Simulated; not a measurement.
## B_Al in Al2O3 (R-3c), charge 0

Aim: the structure, spin and electronic states of B_Al in Al2O3 (R-3c) with charge 0. The model is a cell of 80 host atoms with 1 Al taken out and 1 B put in.

Calculated with an electronic-structure code; plane-wave PAW DFT, PBEsol; relaxation and single points of a defect supercell.

## 1. The starting structure

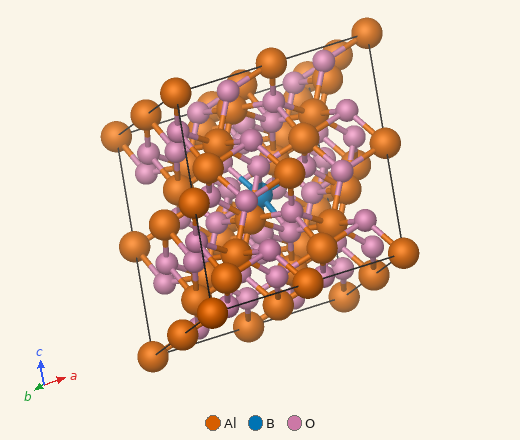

The cell as given, slightly off an axis (aluminium orange, boron blue, oxygen pink). Bonds to atoms that aren't drawn are left out. Some periodic images of atoms are drawn too.

The cell holds 80 atoms: 31 Al, 1 B and 48 O. Cell: a = 10.278 Å, b = 10.278 Å, c = 10.278 Å, α = 55.3°, β = 55.3°, γ = 55.3°. It derives from Al2O3 (space group R-3c). Nearest the centre at fractional (0.426, 0.426, 0.426): B2 at 0.00 Å, O49 at 1.86 Å, O20 at 1.86 Å, O26 at 1.86 Å, O47 at 1.97 Å, O25 at 1.97 Å, O18 at 1.97 Å, Al1 at 2.66 Å.

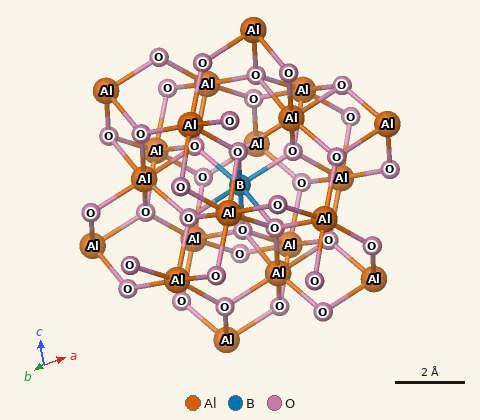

The atoms within 5 Å of the centre.

Coordinates:

```xyz
80
Lattice="4.7733 2.7559 8.6752 -4.7733 2.7559 8.6752 0.0000 -5.5117 8.6752" Properties=species:S:1:pos:R:3 pbc="T T T"
Al    0.0000    0.0000    8.4317
B     0.0000    0.0000   11.0876
Al    0.0000    0.0000    1.9253
Al    0.0000    0.0000    4.5811
O     0.9268   -1.3779    5.4220
O     1.6567    0.1137    7.5908
O    -1.6567   -0.1137    5.4220
O     0.7299    1.4916    5.4220
O    -0.7299   -1.4916    7.5908
O    -0.9268    1.3779    7.5908
Al    0.0000   -2.7559   12.7694
Al    0.0000   -2.7559   15.4252
Al    0.0000   -2.7559    6.2629
Al    0.0000   -2.7559    8.9188
O     0.9268   -4.1338    9.7597
O     1.6567   -2.6422   11.9285
O    -1.6567   -2.8696    9.7597
O     0.7299   -1.2642    9.7597
O    -0.7299   -4.2475   11.9285
O    -0.9268   -1.3779   11.9285
Al   -2.3867    1.3779   12.7694
Al   -2.3867    1.3779   15.4252
Al   -2.3867    1.3779    6.2629
Al   -2.3867    1.3779    8.9188
O    -1.4598    0.0000    9.7597
O    -0.7299    1.4916   11.9285
O    -4.0434    1.2642    9.7597
O    -1.6567    2.8696    9.7597
O    -3.1166   -0.1137   11.9285
O    -3.3135    2.7559   11.9285
Al   -2.3867   -1.3779   17.1070
Al   -2.3867   -1.3779   19.7628
Al   -2.3867   -1.3779   10.6005
Al   -2.3867   -1.3779   13.2564
O    -1.4598   -2.7559   14.0973
O    -0.7299   -1.2642   16.2661
O    -4.0434   -1.4916   14.0973
O    -1.6567    0.1137   14.0973
O    -3.1166   -2.8696   16.2661
O    -3.3135    0.0000   16.2661
Al    2.3867    1.3779   12.7694
Al    2.3867    1.3779   15.4252
Al    2.3867    1.3779    6.2629
Al    2.3867    1.3779    8.9188
O     3.3135    0.0000    9.7597
O     4.0434    1.4916   11.9285
O     0.7299    1.2642    9.7597
O     3.1166    2.8696    9.7597
O     1.6567   -0.1137   11.9285
O     1.4598    2.7559   11.9285
Al    2.3867   -1.3779   17.1070
Al    2.3867   -1.3779   19.7628
Al    2.3867   -1.3779   10.6005
Al    2.3867   -1.3779   13.2564
O     3.3135   -2.7559   14.0973
O     4.0434   -1.2642   16.2661
O     0.7299   -1.4916   14.0973
O     3.1166    0.1137   14.0973
O     1.6567   -2.8696   16.2661
O     1.4598    0.0000   16.2661
Al    0.0000    2.7559   17.1070
Al    0.0000    2.7559   19.7628
Al    0.0000    2.7559   10.6005
Al    0.0000    2.7559   13.2564
O     0.9268    1.3779   14.0973
O     1.6567    2.8696   16.2661
O    -1.6567    2.6422   14.0973
O     0.7299    4.2475   14.0973
O    -0.7299    1.2642   16.2661
O    -0.9268    4.1338   16.2661
Al    0.0000    0.0000   21.4446
Al    0.0000    0.0000   24.1004
Al    0.0000    0.0000   14.9382
Al    0.0000    0.0000   17.5940
O     0.9268   -1.3779   18.4349
O     1.6567    0.1137   20.6037
O    -1.6567   -0.1137   18.4349
O     0.7299    1.4916   18.4349
O    -0.7299   -1.4916   20.6037
O    -0.9268    1.3779   20.6037
```

The host's dielectric constants go in as inputs: (3.29, 3.29, 3.26) for the electrons alone, (9.66, 9.66, 11.75) with the ions, from a response run on this crystal (DFPT, PBEsol) at that run's own cell.

The cell's shortest repeat is 9.5 Å.

## 2. Relaxation, PBEsol

Each atom starts 0.05 Å or so off its site in a random direction: a symmetric start keeps its symmetry, and would miss off-centre moves and Jahn–Teller distortions. Forces are taken at one point at (¼, ¼, ¼).

Contents of q0.relax/input.yaml:

```yaml
crystal:
  lattice:
    - [2.38665266, 1.37793456, 4.33762254]
    - [-2.38665266, 1.37793456, 4.33762254]
    - [0.0, -2.75586912, 4.33762254]
  atoms:
    - { symbol: Al, position: [0.6479532, 0.6479532, 0.6479532] }
    - { symbol: Al, position: [0.8520468, 0.8520468, 0.8520468] }
    - { symbol: Al, position: [0.1479532, 0.1479532, 0.1479532] }
    - { symbol: Al, position: [0.3520468, 0.3520468, 0.3520468] }
    - { symbol: O, position: [0.44416831, 0.05583169, 0.75] }
    - { symbol: O, position: [0.94416831, 0.25, 0.55583169] }
    - { symbol: O, position: [0.05583169, 0.75, 0.44416831] }
    - { symbol: O, position: [0.75, 0.44416831, 0.05583169] }
    - { symbol: O, position: [0.25, 0.55583169, 0.94416831] }
    - { symbol: O, position: [0.55583169, 0.94416831, 0.25] }
  supercell: [2, 2, 2]
  defects: [{ substitution: { at: 1, symbol: B } }]
basis:
  ecutwfc: 420
  xc_grid: 2
hamiltonian:
  xc: pbesol
  pseudopotentials: { kind: paw, paw: { folder: soft_1 }, xc_functional: pbe }
kpoints:
  mp_grid: { grid: [1, 1, 1], shift: [0.25, 0.25, 0.25] }
scf:
  occupations: { method: fixed }
  max_iter: 60
output:
  forces: true
  charged_corrections: { epsilon: [3.29, 3.29, 3.26], static_epsilon: [9.66, 9.66, 11.75] }
relax:
  f_tol: 0.02
  max_steps: 80
  random_displacement: { amplitude: 0.05, seed: 3157 }
checkpoint:
  write: "../q0.relax.run"
  compress: false
  write_wavefunctions: true
  write_every: 100000
```

Started as:

```sh
dft run input.yaml --threads 4 --pin off --max-ram 7536MiB --backend cpu --events-out ev --progress --plain --runs-dir out
```

Numbers of over 12 decimals in the logs are rounded to 6 here.

The log of the run:

```text
[... repeated set-up lines and file paths are left out, and long positions are rounded to six places ...]
Engine: dft, aarch64-unknown-linux-gnu
Pseudopotentials: kind: paw
Pseudopotential: Al, paw, valence charge 3, recommended cutoff 420 eV (normal), soft_1/Al.paw
Pseudopotential: B, paw, valence charge 3, recommended cutoff 420 eV (normal), soft_1/B.paw
Pseudopotential: O, paw, valence charge 6, recommended cutoff 420 eV (normal), soft_1/O.paw
Functional definition: PBEsol
  exchange = pbesol_x
  correlation = pbesol_c
Crystal: 80 atoms, lattice volume = 684.717 Å³
Basis set: ecut = 420 eV, 13355 PW (Γ), exchange–correlation on 144×144×144 points (8 copies of the dense FFT grid, shifted against one another)
Bands: 272, of which v1, the nominal top of the filled ones, is band 192 counted from 1 (191 counted from 0)
Symmetry: 1 space group operations
k-points: 1
Non-local potential: Al, projectors of the file, l = 0: 2, l = 1: 2, l = 2: 1
Non-local potential: B, projectors of the file, l = 0: 2, l = 1: 2, l = 2: 1
Non-local potential: O, projectors of the file, l = 0: 2, l = 1: 2, l = 2: 1
PAW form: soft (Blöchl's): semilocal exchange-correlation on the pseudo side does not see the compensation charge
PAW frozen core: Al, regenerated for the run's functional, and the local potential with it (the file was generated under x = pbe(κ = 0.804, μ = 0.219515), c = pbe(β = 0.066725))
PAW frozen core: B, regenerated for the run's functional, and the local potential with it (the file was generated under x = pbe(κ = 0.804, μ = 0.219515), c = pbe(β = 0.066725))
PAW frozen core: O, regenerated for the run's functional, and the local potential with it (the file was generated under x = pbe(κ = 0.804, μ = 0.219515), c = pbe(β = 0.066725))
PAW one-centre angular grid: Al, 110 points (default); XC on 64 Gauss nodes
PAW one-centre angular grid: B, 110 points (default); XC on 64 Gauss nodes
PAW one-centre angular grid: O, 110 points (default); XC on 64 Gauss nodes
Initial density: superposition of atomic densities (chi_scale 0.1, normalization cell, long waves kept (reshape's long-wave potential 0.08 eV rms))
Initial wavefunctions: pseudopotential atomic-orbital guess
Functional: x = pbesol(κ = 0.804, μ = 0.123457), c = pbesol(β = 0.046)
SCF iter   1: F=—  HF=-43477.624612 eV  |F-HF|=—  |Δ(HF+E_count)|=         —  Δρ=1.18e-1  dr2=9.26e1  ethr=3.10e-3  ⟨swp⟩=5.0  Hψ=816  notcnv=0  defer=78
preconditioner: auto → Resta (q_TF=auto, 2.478 Å⁻¹)  ε∞=3.3  [insulator: Δε(μ)=6.403 eV  Ē_g=18.190 eV  n_scr=174 (ndim 8)  ℏωp=27.8 eV  f_vac=0.000  ε∞_Penn≈3.3]
SCF iter   2: F=—  HF=-43452.836877 eV  |F-HF|=—  |Δ(HF+E_count)|=    2.48e1  Δρ=4.19e-2  dr2=5.98e0  ethr=3.10e-3  ⟨swp⟩=3.0  Hψ=480  notcnv=0  defer=78
SCF iter   3: F=—  HF=-43451.556459 eV  |F-HF|=—  |Δ(HF+E_count)|=    1.28e0  Δρ=2.07e-2  dr2=1.67e0  ethr=1.56e-3  ⟨swp⟩=2.0  Hψ=200  notcnv=0  defer=78
SCF iter   4: F=—  HF=-43451.279462 eV  |F-HF|=—  |Δ(HF+E_count)|=   2.77e-1  Δρ=2.07e-3  dr2=1.81e-2  ethr=4.34e-4  ⟨swp⟩=3.0  Hψ=390  notcnv=0  defer=78
SCF iter   5: F=—  HF=-43451.283193 eV  |F-HF|=—  |Δ(HF+E_count)|=   3.73e-3  Δρ=1.03e-3  dr2=4.96e-3  ethr=4.72e-6  ⟨swp⟩=3.0  Hψ=383  notcnv=0  defer=78
SCF iter   6: F=—  HF=-43451.284146 eV  |F-HF|=—  |Δ(HF+E_count)|=   9.54e-4  Δρ=2.40e-4  dr2=3.78e-4  ethr=1.29e-6  ⟨swp⟩=2.0  Hψ=427  notcnv=0  defer=78
SCF iter   7: F=—  HF=-43451.284402 eV  |F-HF|=—  |Δ(HF+E_count)|=   2.55e-4  Δρ=1.08e-4  dr2=6.86e-5  ethr=9.84e-8  ⟨swp⟩=2.0  Hψ=343  notcnv=0  defer=78
SCF iter   8: F=—  HF=-43451.284417 eV  |F-HF|=—  |Δ(HF+E_count)|=   1.57e-5  Δρ=4.44e-5  dr2=1.12e-5  ethr=1.79e-8  ⟨swp⟩=2.0  Hψ=364  notcnv=0  defer=78
SCF iter   9: F=-43451.284417 eV  HF=-43451.284418 eV  |F-HF|=1.33e-7  |Δ(HF+E_count)|=   1.84e-7  Δρ=1.03e-5  dr2=6.21e-7  ethr=2.60e-9  ⟨swp⟩=4.0  Hψ=670  notcnv=0
SCF 1 converged in 9 iterations: F = -43451.284417 eV  dr2 = 6.21e-7
  greatest PAW one-centre occupation: 0.857 electrons in one spin orbital (limit 2), on the O atom at site 17 (counted from 0), in its partial waves of l = 0
relax step   1: F+E_penalty+E_count = -43451.28441748 eV  Δ(F+E_penalty+E_count) = +0.000e0 eV  max|allowed force component| = 2.161e0 eV/Å  Δτ_max = 0.0000 Å  (9 SCF iters, dr2 threshold 1.00e-5 eV, accepted)
[... the SCF cycles and remarks between the steps are left out from here to the last step ...]
relax step   2: F+E_penalty+E_count = -43452.85098296 eV  Δ(F+E_penalty+E_count) = -1.567e0 eV  max|allowed force component| = 1.174e0 eV/Å  Δτ_max = 0.0734 Å  (6 SCF iters, dr2 threshold 1.00e-4 eV, accepted)
relax step   3: F+E_penalty+E_count = -43454.01385643 eV  Δ(F+E_penalty+E_count) = -1.163e0 eV  max|allowed force component| = 1.462e0 eV/Å  Δτ_max = 0.2000 Å  (6 SCF iters, dr2 threshold 8.62e-5 eV, accepted)
relax step   4: F+E_penalty+E_count = -43454.70531002 eV  Δ(F+E_penalty+E_count) = -6.915e-1 eV  max|allowed force component| = 1.547e0 eV/Å  Δτ_max = 0.2000 Å  (6 SCF iters, dr2 threshold 1.00e-4 eV, accepted)
relax step   5: F+E_penalty+E_count = -43455.31302515 eV  Δ(F+E_penalty+E_count) = -6.077e-1 eV  max|allowed force component| = 1.014e0 eV/Å  Δτ_max = 0.1951 Å  (6 SCF iters, dr2 threshold 1.00e-4 eV, accepted)
relax step   6: F+E_penalty+E_count = -43455.60822329 eV  Δ(F+E_penalty+E_count) = -2.952e-1 eV  max|allowed force component| = 1.721e-1 eV/Å  Δτ_max = 0.2000 Å  (5 SCF iters, dr2 threshold 1.00e-4 eV, accepted)
relax step   7: F+E_penalty+E_count = -43455.62201889 eV  Δ(F+E_penalty+E_count) = -1.380e-2 eV  max|allowed force component| = 1.344e-1 eV/Å  Δτ_max = 0.0254 Å  (5 SCF iters, dr2 threshold 1.85e-6 eV, accepted)
relax step   8: F+E_penalty+E_count = -43455.62556489 eV  Δ(F+E_penalty+E_count) = -3.546e-3 eV  max|allowed force component| = 1.509e-2 eV/Å  Δτ_max = 0.0119 Å  (5 SCF iters, dr2 threshold 1.13e-6 eV, accepted)
iter 1 solved again at ethr=4.18e-11 eV; its pass at ethr=3.10e-3 eV (dr2=1.60e-7 eV) is discarded
SCF iter   1: F=—  HF=-43455.625557 eV  |F-HF|=—  |Δ(HF+E_count)|=         —  Δρ=5.25e-6  dr2=1.60e-7  ethr=4.18e-11  ⟨swp⟩=1.0  Hψ=618  notcnv=0  defer=74
SCF iter   2: F=-43455.625565 eV  HF=-43455.625565 eV  |F-HF|=3.73e-9  |Δ(HF+E_count)|=   8.44e-6  Δρ=2.32e-6  dr2=3.73e-8  ethr=2.60e-11  ⟨swp⟩=2.0  Hψ=810  notcnv=0
SCF 9 converged in 2 iterations: F = -43455.625565 eV  dr2 = 3.73e-8
relax step   9: F+E_penalty+E_count = -43455.62556495 eV  Δ(F+E_penalty+E_count) = -5.444e-8 eV  max|allowed force component| = 1.508e-2 eV/Å  Δτ_max = 0.0000 Å  (2 SCF iters, accepted)
NSCF: frozen V_eff on 1 k-points
the band table was solved once a step of the walk had ended and its energy, with any forces and stress, was formed, with the checks that follow a solve (1384 applications of the Hamiltonian). They found nothing against the state; [...]
SCF converged after 2 iterations
Free energy (F): -43455.625565 eV
Harris-Foulkes:  -43455.625565 eV  (|F-HF|=3.73e-9)
Internal energy: -43455.625565 eV  (E = F + TS)
E sigma→0 (E₀):  -43455.625565 eV
Fermi energy:    7.916673 eV
--- Per-component energies (eV) ---
  E_band       = 407.045157
  E_kinetic    = 9105.108788
  E_local      = -15797.891686  (includes V_loc(G=0)·N_el)
  E_nonlocal   = 2826.418062
  E_hartree    = 5956.929069
  E_xc         = -4669.109301
  E_vxc        = -5415.545910  (∫ρ·V_xc dr)
  E_paw        = -21797.191161  (= ΣΔE_a)
  E_vpaw       = -2224.940895  (= ΣTr[D̂ρ^β])
  E_aug_tail   = 0.038051  (compensation charges beyond the density's cutoff)
  E_ewald      = -19082.229229
  E_core_change = 2.301842  (= ΣΔE_core)
  E_smearing   = -0.000000  (= −TS)
  E_closure    = -0.000000  (closes the sum)
  Σ components = -43455.625565   (vs F -43455.625565, Δ=0.00e0)
--- Forces (eV/Å), atoms counted from 1 ---
  atom   1  Al    -0.00020771     0.00029518     0.00736896
  atom   2  B      0.00221925     0.00101815    -0.00205433
  [... 15 atoms left out ...]
  atom  18  O     -0.00297701    -0.00618793    -0.00914634
  [... 1 atom left out ...]
  atom  20  O      0.00909063     0.00917643    -0.00295721
  [... 4 atoms left out ...]
  atom  25  O     -0.00447575     0.00536095    -0.00909340
  atom  26  O      0.00433667    -0.01507962    -0.00214202
  [... 20 atoms left out ...]
  atom  47  O      0.00775477     0.00018411    -0.00934346
  [... 1 atom left out ...]
  atom  49  O     -0.01446768     0.00355027    -0.00281894
  [... 3 atoms left out ...]
  atom  53  Al     0.00180281     0.00209286     0.00220368
  [... 9 atoms left out ...]
  atom  63  Al    -0.00213486    -0.00006587     0.00117893
  [... 17 atoms left out ...]
  max |Σ_I F_I| component: 2.27e-5 eV/Å
--- Band table (eV) ---
  k-point 0: bands = ["-12.0464", "-11.3979", "-10.9953", "-10.9176", [... 264 left out ...] "20.3415", "20.3894", "20.4786", "20.5399"]
--- Relaxed structure (9 steps of the walk, 9 accepted, 0 SCFs on fresh bases) ---
  F+E_penalty+E_count = -43455.62556495 eV   max|allowed force component| = 1.508e-2 eV/Å
  atoms:
    - { symbol: Al, position: [0.329848, 0.330660, 0.329666] }
    - { symbol: B, position: [0.456613, 0.457450, 0.456432] }
    [... 15 atoms left out ...]
    - { symbol: O, position: [0.370558, 0.209247, 0.531384] }
    [... 1 atom left out ...]
    - { symbol: O, position: [0.307451, 0.467848, 0.603767] }
    [... 4 atoms left out ...]
    - { symbol: O, position: [0.208437, 0.532376, 0.370381] }
    - { symbol: O, position: [0.467024, 0.604778, 0.307249] }
    [... 20 atoms left out ...]
    - { symbol: O, position: [0.531562, 0.371382, 0.208246] }
    [... 1 atom left out ...]
    - { symbol: O, position: [0.603949, 0.308270, 0.466841] }
    [... 3 atoms left out ...]
    - { symbol: Al, position: [0.561394, 0.081273, 0.572317] }
    [... 9 atoms left out ...]
    - { symbol: Al, position: [0.572497, 0.562219, 0.080282] }
    [... 17 atoms left out ...]
```

Elapsed: 69 s, on 4 threads of Arm Neoverse V1, shared host; peak memory 1.4 GiB; 4.3 min of CPU time.

Step by step:

```csv
step,energy less that of the first step (eV),largest force component (eV/Å)
1,0.0000,2.1610
2,-1.5666,1.1745
3,-2.7294,1.4616
4,-3.4209,1.5467
5,-4.0286,1.0144
6,-4.3238,0.1721
7,-4.3376,0.1344
8,-4.3411,0.0151
9,-4.3411,0.0151
```

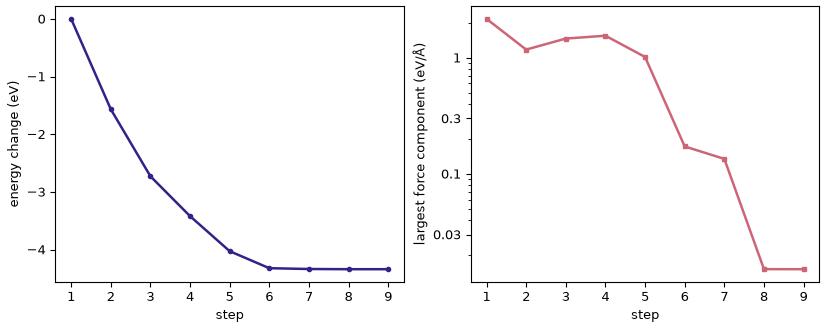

Energy and largest force along the relaxation.

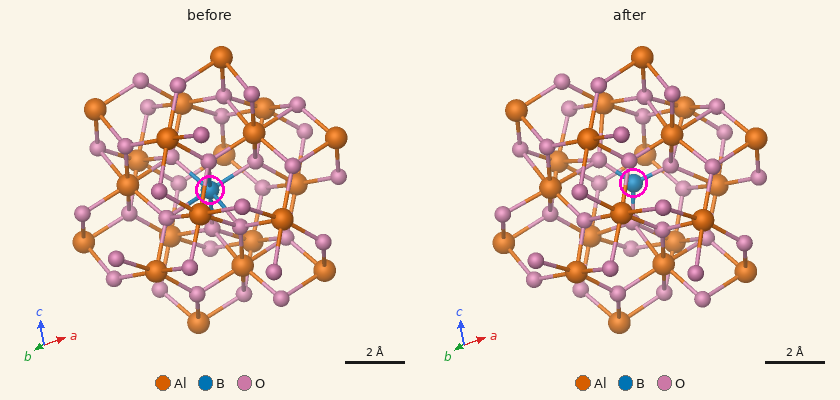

Before and after: the atoms that start within 5 Å of the centre. B2, which moves most, is ringed if it is among them.

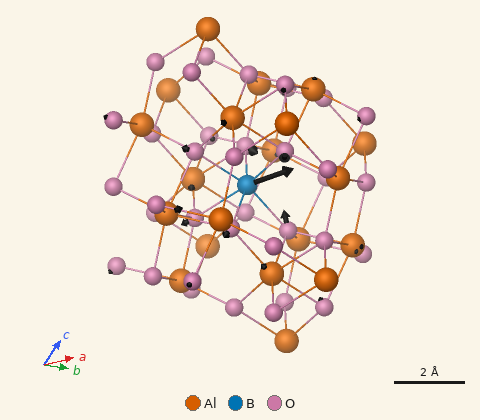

Displacements in the relaxation from the typed sites near the centre, exaggerated, the mean shift taken out; the longest in the cell stands for 0.80 Å.

The atoms that moved most (Å, from the sites as typed, ahead of the random displacement, the mean shift of all atoms taken out):

```csv
atom,dx,dy,dz,length
B2,0.000,0.000,0.799,0.799
O49,-0.241,0.051,0.033,0.249
O20,0.165,0.183,0.033,0.249
O26,0.076,-0.235,0.033,0.249
Al1,0.000,0.000,0.156,0.156
O18,0.044,-0.070,-0.122,0.148
O47,0.039,0.073,-0.122,0.148
O25,-0.083,-0.003,-0.122,0.148
```

The largest force component ends at 0.0151 eV/Å, within the tolerance of 0.02 eV/Å. The energy fell by 4.34 eV, counted from the randomly displaced start.

Neighbours of B2 at the end:

```csv
atom,distance (Å)
O20,1.419
O26,1.419
O49,1.419
O25,2.727
O47,2.728
O18,2.728
O38,2.777
O57,2.777
O65,2.777
```

Among the atoms that came to bonding distance: O20–B2 1.42 Å (from 1.86); O26–B2 1.42 Å (from 1.86); O49–B2 1.42 Å (from 1.86).

(Continued in part 2 of 2.)

[Logs are printed without paths, hosts, clocks, repeated set-up lines and the standing remarks that a program may print on its own settings, such as how far it seeks lower states.]

[Hosts, paths, dates, database ids (printed as entryN), source tags and the programs' standing remarks are cut or masked in the printed files.]

[A defect's name tells the site on which it was built; relaxed atoms can leave that site.]

[For some hosts the program warned that the k-mesh of the response run may be too coarse for force constants and the static dielectric constant; such warnings are not shown here.]
